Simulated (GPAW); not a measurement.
System: Pt, space group Fm-3m (No. 225).

Structure:
```
CELL_PARAMETERS angstrom
0.00000 1.96090 1.96090
1.96090 0.00000 1.96090
1.96090 1.96090 0.00000
ATOMIC_POSITIONS crystal
Pt 0.00000 0.00000 0.00000
```

Method: PAW DFT in plane waves, on a grid or in atomic orbitals, no spin polarisation; energies at scaled volumes of the given cell, shape and fractions fixed, counted from the fit's minimum, third-order Birch-Murnaghan fit (GPAW 26.7.0). Level: revTPSS with D3.

| setting | value |
| --- | --- |
| k mesh | 9×9×9 |
| occupations | Fermi–Dirac |
| smearing width | 0.05 eV |
| potentials | GPAW PAW data sets (gpaw data 1.2.1) |
| wave cutoff | 600 eV |
| program settings | basis pw |

What does the calculation give for the energy against volume? The volume takes the values 14.18, 14.48, 14.78, 15.08, 15.38, 15.68, 15.98 Å³/atom.

A third-order Birch–Murnaghan fit gives V0 = 14.21 Å³/atom, B0 = 344 GPa and B′ = 5.6. The energy rises from 0 meV/atom at volume 14.18 Å³/atom to 183 meV/atom at 15.98 Å³/atom.

```
volume (Å³/atom)  energy (meV/atom)
           14.18                  0
           14.48                  5
           14.78                 22
           15.08                 50
           15.38                 86
           15.68                131
           15.98                183
```

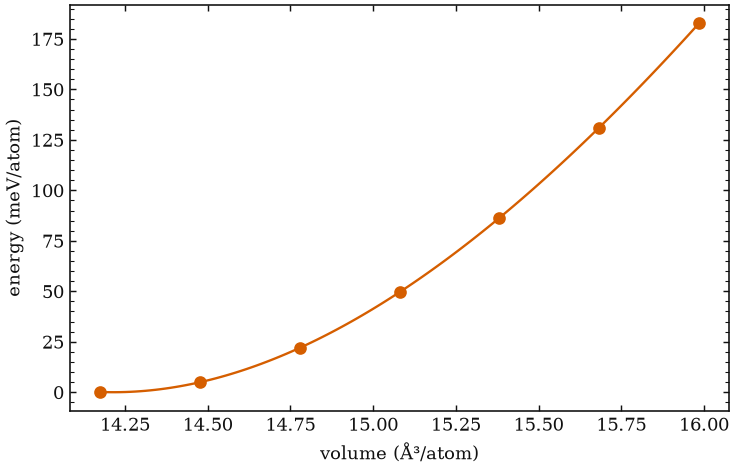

Note: the fit and the printed pressures don't fully agree, or the minimum lies near the end of the range; spin-orbit coupling left out, heavy elements.

The revTPSS+D3 equation of state behind this took 3 min of wall time on one thread of Arm Neoverse V1. The host was shared, so the time is rough.
